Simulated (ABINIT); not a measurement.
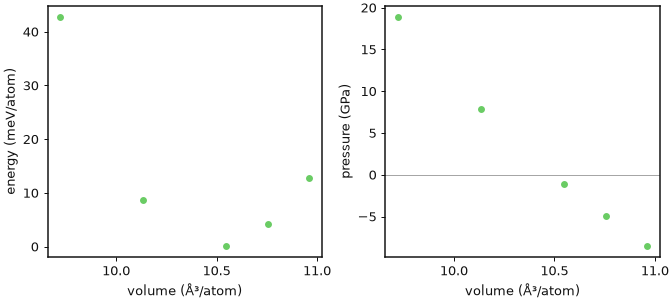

The picture above shows the energy and pressure against volume for SiC, space group P6_3mc (No. 186).

Cell as given: a = 3.076 Å, b = 3.076 Å, c = 5.048 Å, α = 90.00°, β = 90.00°, γ = 120.00°; 4 atoms.

Computed with ABINIT 10.8.3: plane-wave DFT, no spin polarisation; energies at scaled volumes of the given cell, shape and fractions fixed, counted from the fit's minimum, third-order Birch-Murnaghan fit. Level: PBE.

```
         setting                      value
          k mesh                    10×10×5
     occupations                Fermi–Dirac
  smearing width                    0.05 eV
      potentials           JTH PAW PBE v2.0
     wave cutoff                   680.3 eV
program settings  ecut fine grid 1278.94 eV
```

The points at volume 9.93 Å³/atom and 10.34 Å³/atom are left out of the plot. What values does the calculation give there?

```csv
volume (Å³/atom),energy (meV/atom),pressure (GPa)
9.93,22.14,13.13
10.34,1.40,3.21
```

Keep in mind: pressures at fixed basis lie under the slope of the energies; shape and atomic fractions are frozen while scaling, which makes layered, chain and framework solids too stiff.

Cost: the PBE equation of state behind this (4 atoms in its input) took 2.2 min (wall time) on one thread of Arm Neoverse V2. The command was `abinit run.abi > log 2>&1`. The host was shared, so the time is rough.
